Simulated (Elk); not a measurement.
# Magnetic state of TbCuGe from several starts

Wanted: the moments of TbCuGe and the energy of each order that was tried.

Method: PBE with U = 6.00 eV on Tb f; all-electron APW+lo, Dirac cores, scalar-relativistic bands, in Elk 11.2.3 (patched build).

### 1. The starting structure

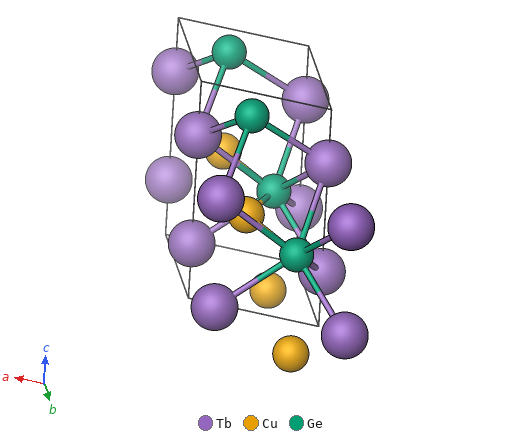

Start, viewed from a free direction; terbium purple, copper orange, germanium teal. 1×2×1 cells are drawn. Bonds to atoms that aren't drawn are left out. Some periodic images of atoms are drawn too.

The cell comes from a database of computed structures and need not be the stable phase.

### 2. Start 1: ferro ++

The parallel start comes first: it fits the smallest cell, keeps the most symmetry and shows whether parallel moments form. A Hubbard U of customary size acts on the open shell; it was not fitted to this crystal.

The last three numbers of an atom's line are a seed field in its sphere. It points against the wanted moment and shrinks by the factor reducebf each loop.

elk.in

```
tasks
  0
  33
  73

xctype
  20

rgkmax
  7.0

nempty
  8

swidth
  0.001837

reducebf
  0.6

epsengy
  1e-05

maxscl
  100

lmaxi
  3

spinpol
  .true.

sppath
  './'

avec
  7.97406811642 0.00000000000 0.00000000000
  -3.98703405821 6.90574556029 0.00000000000
  0.00000000000 0.00000000000 13.96236647718

atoms
  3
  'Tb.in'
  2
  0.0000000000 0.0000000000 0.7521788300   0.000000 0.000000 -0.500000
  0.0000000000 0.0000000000 0.2521788300   0.000000 0.000000 -0.500000
  'Cu.in'
  2
  0.6666666700 0.3333333300 0.5259931400   0.000000 0.000000 0.000000
  0.3333333300 0.6666666700 0.0259931400   0.000000 0.000000 0.000000
  'Ge.in'
  2
  0.3333333300 0.6666666700 0.4823270300   0.000000 0.000000 0.000000
  0.6666666700 0.3333333300 0.9823270300   0.000000 0.000000 0.000000

ngridk
  12 12 6

dft+u
  1 1
  1 3 0.220496 0.000000

plot3d
  0 0 0
  1 0 0
  0 1 0
  0 0 1
  22 22 37
```

The run is started by

```
$ OMP_NUM_THREADS=8 elk
```

Numbers of over 12 decimals in the logs are rounded to 6 here.

Log:

```text
Warning(init1): few empty states an atom for a second variation :    8.000000000
 they are its basis, with spin, DFT+U, afieldc (12 by default), in Hartree-Fock and RDMFT; 30 and more for pressures
Warning(gndstate): core states of species 2 leak from the muffin-tin :   0.2792885686E-03
Warning(gndstate): core states of species 3 leak from the muffin-tin :   0.6053754619E-03
Warning(gndstate): forces or DFT+U at lmaxo under 8 : 6
  [figures from our tests cut]: type lmaxo 8 and lmaxapw 10

--- INFO.OUT ---
┌─────────────────────────┐
│ Elk code version 11.2.3 │
└─────────────────────────┘

All units are atomic (Hartree, Bohr, etc.)

┌─────────────────────────────────────────────────┐
│ Ground-state run starting from atomic densities │
└─────────────────────────────────────────────────┘

Lattice vectors :
   7.974068116       0.000000000       0.000000000
  -3.987034058       6.905745560       0.000000000
   0.000000000       0.000000000       13.96236648

Reciprocal lattice vectors :
  0.7879522993      0.4549244721      -0.000000000
   0.000000000      0.9098489442       0.000000000
   0.000000000      -0.000000000      0.4500086226

Unit cell volume      :    768.8640360
Brillouin zone volume :   0.3226190872

Muffin-tin inner radius fraction :   0.1000000000E-01

Nuclei treated as point charges

Species : 1 (Tb)
 parameters loaded from : Tb.in
 name : terbium
 nuclear charge    :   -65.00000000
 electronic charge :    65.00000000
 atomic mass :    289703.1725
 muffin-tin radius :    2.800000000
 number of radial points in muffin-tin :   1393
 inner part over the whole radius :   0.9970743041E-02
 number on inner part of muffin-tin    :    998
 approximate nuclear radius :   0.9652345198E-04
 number of mesh points to nuclear radius :    512
 atomic positions (lattice), magnetic fields (Cartesian) :
  1 :   0.00000000  0.00000000  0.00000000    0.00000000  0.00000000 -0.50000000
  2 :   0.00000000  0.00000000  0.50000000    0.00000000  0.00000000 -0.50000000

Species : 2 (Cu)
 parameters loaded from : Cu.in
 name : copper
 nuclear charge    :   -29.00000000
 electronic charge :    29.00000000
 atomic mass :    115837.2717
 muffin-tin radius :    2.297012387
 number of radial points in muffin-tin :    993
 inner part over the whole radius :   0.9864895178E-02
 number on inner part of muffin-tin    :    700
 approximate nuclear radius :   0.7406004541E-04
 number of mesh points to nuclear radius :    337
 atomic positions (lattice), magnetic fields (Cartesian) :
  1 :   0.66666667  0.33333333  0.77381431    0.00000000  0.00000000  0.00000000
  2 :   0.33333333  0.66666667  0.27381431    0.00000000  0.00000000  0.00000000

Species : 3 (Ge)
 parameters loaded from : Ge.in
 name : germanium
 nuclear charge    :   -32.00000000
 electronic charge :    32.00000000
 atomic mass :    132414.6196
 muffin-tin radius :    2.297012387
 number of radial points in muffin-tin :    993
 inner part over the whole radius :   0.9877480862E-02
 number on inner part of muffin-tin    :    701
 approximate nuclear radius :   0.7637961215E-04
 number of mesh points to nuclear radius :    341
 atomic positions (lattice), magnetic fields (Cartesian) :
  1 :   0.33333333  0.66666667  0.73014820    0.00000000  0.00000000  0.00000000
  2 :   0.66666667  0.33333333  0.23014820    0.00000000  0.00000000  0.00000000

Total number of atoms per unit cell :    6
Total muffin-tin volume :    386.9712989
 ratio of muffin-tin to unit cell volume :   0.5033026398

Spin treatment :
 spin-polarised
 global magnetic field (Cartesian) :    0.000000000       0.000000000       0.000000000
 collinear magnetisation in z-direction

Number of Bravais lattice symmetries :   24
Number of crystal symmetries         :   12
Crystal has no inversion symmetry
Complex Hermitian eigensolver will be used

k-point grid :     12    12     6
k-point offset :    0.000000000       0.000000000       0.000000000
k-point set is reduced with full crystal symmetry group
Total number of k-points :      114

Muffin-tin radius times maximum |G+k| :    7.000000000
 using average radius
Maximum |G+k| for APW functions       :    2.840131138
Maximum (1/2)|G+k|²                   :    4.033172442
Maximum |G| for potential and density :    12.00000000
Constant for pseudocharge density :    8
 order of it for each species :   15  15  15
 order of it for pair densities of each species (exact exchange by exxq0 0: 15) :   13   8   8
Radial integration step length :    1

G-vector grid sizes :     32    32    54
Number of G-vectors :    22481

Maximum angular momentum used for
 APW functions            :    8
 outer part of muffin-tin :    6
 inner part of muffin-tin :    3

Total nuclear charge    :   -252.0000000
Total core charge       :    152.0000000
Total valence charge    :    100.0000000
Total excess charge     :    0.000000000
Total electronic charge :    252.0000000

Effective Wigner radius, rₛ :   0.8997464304

Number of empty states         :     48
Total number of valence states :    198
Total number of core states    :    152

Third-order local-orbitals added for an l without core states : T
Total number of local-orbitals :    152

Exchange-correlation functional :     20     0     0
 Perdew-Burke-Ernzerhof, Phys. Rev. Lett. 77, 3865 (1996)
 gradient requirement :    1
 generalised gradient approximation (GGA)

DFT+U calculation
 fully localised limit (FLL)
 see Phys. Rev. B 52, R5467 (1995)
 species : 1 (Tb), l = 3, U =   0.22049600, J =   0.00000000

Smearing type :    3
 Fermi-Dirac
Smearing width :   0.1837000000E-02
Effective electronic temperature (K) :    580.0787206

Mixing type :    3
 Broyden mixing, J. Phys. A: Math. Gen. 17, L317 (1984)

Kohn-Sham potential initialised from atomic data

┌──────────────────────────────┐
│ Self-consistent loop started │
└──────────────────────────────┘

┌─────────────────┐
│ Loop number : 1 │
└─────────────────┘

Energies :
 Fermi                       :     0.231335
 sum of occupied eigenvalues :     -18716.554991354
 electron kinetic            :      33184.540629594
 core electron kinetic       :      32111.994289564
 Coulomb                     :     -63325.422060995
 Coulomb potential           :     -51083.985751618
 nuclear-nuclear             :     -3260.8891286174
 electron-nuclear            :     -69121.616800492
 Hartree                     :      9057.0838681151
 Madelung                    :     -37783.429185186
 xc potential                :     -816.00181776291
 xc effective B-field        :     -1.209229
 external B-field            :      0.000000
 exchange                    :     -789.08734446830
 correlation                 :     -13.350274466588
[...]
electron-nuclear            :     -69167.221099974
 Hartree                     :      9089.0859525928
 Madelung                    :     -37806.275481400
 xc potential                :     -843.87346011293
 xc effective B-field        :     -1.318034
 external B-field            :      0.000000
 exchange                    :     -790.05748433662
 correlation                 :     -13.352958909048
 DFT+U                       :      1.506845
 electron entropic           :    -0.11775861175949E-02
 total energy                :     -30950.336561928
 (external B-field energy excluded from total)

Density of states at Fermi energy :    107.4393965
 (states/Hartree/unit cell)

Estimated indirect band gap :   0.9629910690E-04
 from k-point 28 to k-point 89
Estimated direct band gap   :   0.1081631449E-02
 at k-point 20

Charges :
 core                        :    152.0000000
 valence                     :    100.0000000
 interstitial                :    10.82520031
 muffin-tins (core leakage)
  species : 1 (Tb)
   atom 1                    :    62.11196120     (  0.8434473969E-05)
   atom 2                    :    62.11196120     (  0.8434473969E-05)
  species : 2 (Cu)
   atom 1                    :    27.66208167     (  0.3133127492E-03)
   atom 2                    :    27.66208167     (  0.3133127492E-03)
  species : 3 (Ge)
   atom 1                    :    30.81335697     (  0.6212368784E-03)
   atom 2                    :    30.81335697     (  0.6212368784E-03)
 total in muffin-tins        :    241.1747997
 total calculated charge     :    251.9969192
 total charge                :    252.0000000
 error                       :   0.3080806932E-02

Moments :
 interstitial                :   0.3928640130
 muffin-tins
  species : 1 (Tb)
   atom 1                    :    7.071733246
   atom 2                    :    7.071733246
  species : 2 (Cu)
   atom 1                    :   0.2213097014E-01
   atom 2                    :   0.2213097014E-01
  species : 3 (Ge)
   atom 1                    :  -0.1626874411E-01
   atom 2                    :  -0.1626874411E-01
 total in muffin-tins        :    14.15519094
 total moment                :    14.54805496

RMS change in Kohn-Sham potential (target) :    3.328607465     (  0.1000000000E-05)
Absolute change in total energy (target)   :    8.419150937     (  0.1000000000E-04)

[... loops 3 to 59 left out ...]

┌──────────────────┐
│ Loop number : 60 │
└──────────────────┘

Energies :
 Fermi                       :     0.284535
 sum of occupied eigenvalues :     -18727.845803562
 electron kinetic            :      33286.504960891
 core electron kinetic       :      32117.128312942
 Coulomb                     :     -63425.111954988
 Coulomb potential           :     -50957.982255242
 nuclear-nuclear             :     -3260.8891286174
 electron-nuclear            :     -69446.636824956
 Hartree                     :      9282.4139985854
 Madelung                    :     -37946.120827366
 xc potential                :     -1055.2860848795
 xc effective B-field        :     -1.082424
 external B-field            :      0.000000
 exchange                    :     -796.25235969173
 correlation                 :     -13.420397850801
 DFT+U                       :      1.750602
 electron entropic           :    -0.44344283918674E-03
 total energy                :     -30946.529593033
 (external B-field energy excluded from total)

Density of states at Fermi energy :    36.47614230
 (states/Hartree/unit cell)

Estimated indirect band gap :   0.9224187204E-03
 from k-point 4 to k-point 40
Estimated direct band gap   :   0.4094760185E-02
 at k-point 78

Charges :
 core                        :    152.0000000
 valence                     :    100.0000000
 interstitial                :    8.919637600
 muffin-tins (core leakage)
  species : 1 (Tb)
   atom 1                    :    63.07986609     (  0.6343672382E-05)
   atom 2                    :    63.07986609     (  0.6343672382E-05)
  species : 2 (Cu)
   atom 1                    :    28.05953616     (  0.2792885636E-03)
   atom 2                    :    28.05953616     (  0.2792885636E-03)
  species : 3 (Ge)
   atom 1                    :    30.40077895     (  0.6053754682E-03)
   atom 2                    :    30.40077895     (  0.6053754682E-03)
 total in muffin-tins        :    243.0803624
 total calculated charge     :    251.9972764
 total charge                :    252.0000000
 error                       :   0.2723647567E-02

Moments :
 interstitial                :   0.1319593307
 muffin-tins
  species : 1 (Tb)
   atom 1                    :    6.082386940
   atom 2                    :    6.082386940
  species : 2 (Cu)
   atom 1                    :  -0.2468235199E-01
   atom 2                    :  -0.2468235199E-01
  species : 3 (Ge)
   atom 1                    :  -0.4633797298E-01
   atom 2                    :  -0.4633797298E-01
 total in muffin-tins        :    12.02273323
 total moment                :    12.15469256

RMS change in Kohn-Sham potential (target) :   0.7109725833E-06 (  0.1000000000E-05)
Absolute change in total energy (target)   :   0.4930516297E-05 (  0.1000000000E-04)

Convergence targets achieved

┌──────────────────┐
│ Loop number : 61 │
└──────────────────┘

Energies :
 Fermi                       :     0.284534
 sum of occupied eigenvalues :     -18727.845797045
 electron kinetic            :      33286.504962843
 core electron kinetic       :      32117.128313368
 Coulomb                     :     -63425.111954529
 Coulomb potential           :     -50957.982246415
 nuclear-nuclear             :     -3260.8891286174
 electron-nuclear            :     -69446.636832997
 Hartree                     :      9282.4140070864
 Madelung                    :     -37946.120831321
 xc potential                :     -1055.2860891603
 xc effective B-field        :     -1.082424
 external B-field            :      0.000000
 exchange                    :     -796.25235985238
 correlation                 :     -13.420397847273
 DFT+U                       :      1.750602
 electron entropic           :    -0.44343992076646E-03
 total energy                :     -30946.529590729
 (external B-field energy excluded from total)

Density of states at Fermi energy :    36.47591033
 (states/Hartree/unit cell)

Estimated indirect band gap :   0.9227969592E-03
 from k-point 4 to k-point 40
Estimated direct band gap   :   0.4094755751E-02
 at k-point 78

Charges :
 core                        :    152.0000000
 valence                     :    100.0000000
 interstitial                :    8.919637409
 muffin-tins (core leakage)
  species : 1 (Tb)
   atom 1                    :    63.07986633     (  0.6343671501E-05)
   atom 2                    :    63.07986633     (  0.6343671501E-05)
  species : 2 (Cu)
   atom 1                    :    28.05953613     (  0.2792885686E-03)
   atom 2                    :    28.05953613     (  0.2792885686E-03)
  species : 3 (Ge)
   atom 1                    :    30.40077883     (  0.6053754619E-03)
   atom 2                    :    30.40077883     (  0.6053754619E-03)
 total in muffin-tins        :    243.0803626
 total calculated charge     :    251.9972764
 total charge                :    252.0000000
 error                       :   0.2723647908E-02

Moments :
 interstitial                :   0.1319598533
 muffin-tins
  species : 1 (Tb)
   atom 1                    :    6.082387457
   atom 2                    :    6.082387457
  species : 2 (Cu)
   atom 1                    :  -0.2468224748E-01
   atom 2                    :  -0.2468224748E-01
  species : 3 (Ge)
   atom 1                    :  -0.4633822018E-01
   atom 2                    :  -0.4633822018E-01
 total in muffin-tins        :    12.02273398
 total moment                :    12.15469383

┌──────────────────────────────┐
│ Self-consistent loop stopped │
└──────────────────────────────┘

Warning : core states of species 2 leak from the muffin-tin :   0.2792885686E-03

Warning : core states of species 3 leak from the muffin-tin :   0.6053754619E-03

Warning : forces or DFT+U at lmaxo under 8 : 6

Wrote STATE.OUT
```

Run time: 50 min. Hardware: 8 threads of Arm Neoverse V2, shared host; peak memory 1.5 GiB; 5.7 h of CPU time.

Spin moment in the muffin-tin sphere by atom:

| atom | spin moment in the muffin-tin sphere (μB) |
| --- | --- |
| Tb1 | 6.08 |
| Tb2 | 6.08 |
| Cu3 | -0.02 |
| Cu4 | -0.02 |
| Ge5 | -0.05 |
| Ge6 | -0.05 |

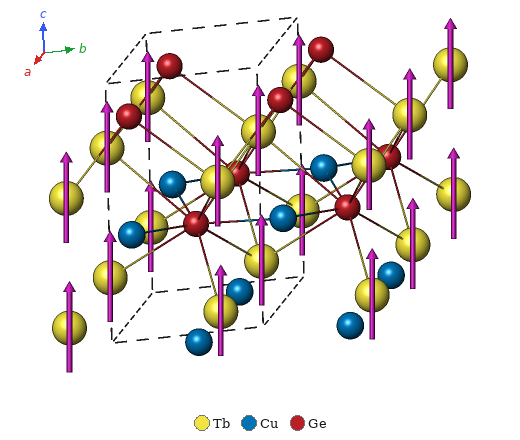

Spin moment in the muffin-tin sphere as arrows, the longest 6.08 μB. Up and down stand for the sign. Arrows give size and sign along the axis of quantisation, drawn up and down the page. Bonds to atoms that aren't drawn are left out. 2×2×1 cells are drawn. Some periodic images of atoms are drawn too.

Numbers from this step:

```yaml
density_of_states_at_the_fermi_level: 1.340 states/eV/cell
moment_between_the_spheres: 0.1320 μB
magnetization: 12.15 μB
final_state: ferromagnetic
```

After 61 cycles the largest moment stands at 6.08 μB.

(Part 1 of 2 ends here.)

[Logs and program files are shortened in this print: banners, set-up blocks, solver, clock and traceback lines can be left out without a mark of their own.]

[Logs are printed without paths, hosts, clocks, repeated set-up lines and the standing remarks that a program may print on its own settings, such as how far it seeks lower states.]

[Hosts, paths, dates, database ids (printed as entryN), source tags and the programs' standing remarks are cut or masked in the printed files.]

[Where a cell is said to come from a database of computed structures, the database is the Materials Project.]
